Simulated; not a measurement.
# Charge states of V_O(1) in ZrO₂

An O vacancy (V_O(1)) in ZrO₂ (Pca2₁), in a supercell of 96 atoms, by PBEsol. The number in brackets tells inequivalent sites apart, in the order of the run's input. Zero on the horizontal axis is the valence edge.

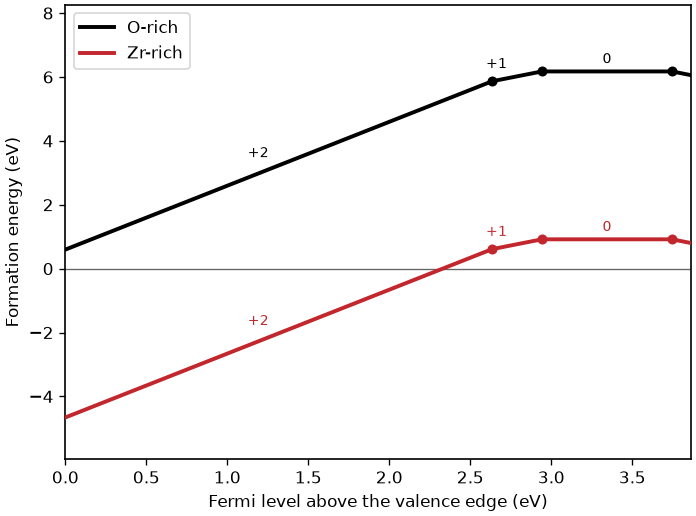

As the Fermi level rises through the gap, the lowest state goes +2 → +1 → 0 → −1. The transition levels are ε(+2/+1) = 2.63 eV, ε(+1/0) = 2.94 eV and ε(0/−1) = 3.75 eV above the valence edge. ε(0/−1) lies so close to a band edge that a cell of 96 atoms can't tell it from a shallow level. Going from O-rich to Zr-rich conditions lowers all formation energies by 5.26 eV and leaves the transition levels where they are. Under Zr-rich conditions the energy falls below zero for some positions of the Fermi level, where the crystal would take up the defect by itself. Each limit is set by that element alone; where another compound of these elements is stable, the true range is narrower. Charge states from +2 to −1 were run. Charged states carry corrections for the periodic images and the potential's zero, of up to 0.16 eV. PBEsol gives a gap of 3.86 eV, probably less than the measured one, and it can misplace deep levels by an eV or more. Whether ZrO₂ takes this structure at room conditions isn't tested here.

Values given without a source come from calculations.

Wall times in the study that this comes from, which may hold more runs than are used here, all on 8 threads of Arm Neoverse V1, shared host:

| run | level | formula | atoms | charge | k-mesh | cutoff | runs | wall time |
| --- | --- | --- | --- | --- | --- | --- | --- | --- |
| relaxation of atoms | PBEsol, spin-polarised | Zr32O63 | 95 | -1 | 1×1×1 | 420 eV | 1 | 5.5 min |
| relaxation of atoms | PBEsol | Zr32O63 | 95 | 0 | 1×1×1 | 420 eV | 1 | 1.8 min |
| relaxation of atoms | PBEsol, spin-polarised | Zr32O63 | 95 | +1 | 1×1×1 | 420 eV | 1 | 3.2 min |
| relaxation of atoms | PBEsol | Zr32O63 | 95 | +2 | 1×1×1 | 420 eV | 1 | 1.9 min |
| relaxation of atoms | PBEsol | ZrO2 | 24 | 0 | 2×1×2 | 420 eV | 1 | 6.2 s |
| SCF and bands | PBEsol | ZrO2 | 12 | 0 | 5×6×6 | 420 eV | 2 | 43 to 45 s each |
| SCF and fields at the nuclei, from a saved state | PBEsol, spin-polarised | Zr32O63 | 95 | -1 | 2×2×2 | 420 eV | 1 | 4.5 min |
| SCF, from a saved state | PBEsol | Zr32O63 | 95 | 0 | 2×2×2 | 420 eV | 4 | 2.1 to 2.3 min each |
| SCF and fields at the nuclei, from a saved state | PBEsol, spin-polarised | Zr32O63 | 95 | +1 | 2×2×2 | 420 eV | 1 | 3.9 min |
| SCF, from a saved state | PBEsol | Zr32O63 | 95 | +2 | 2×2×2 | 420 eV | 1 | 2.1 min |
| SCF | PBEsol | ZrO2 | 24 | 0 | 4×2×4 | 420 eV | 1 | 8.9 s |
| place-levels (post-processing) | PBEsol | Zr32O63 | 95 | 0 | – | – | 1 | 0.68 s |

Each time is that of one step. Some steps read the files of earlier runs, which need not all be listed here.
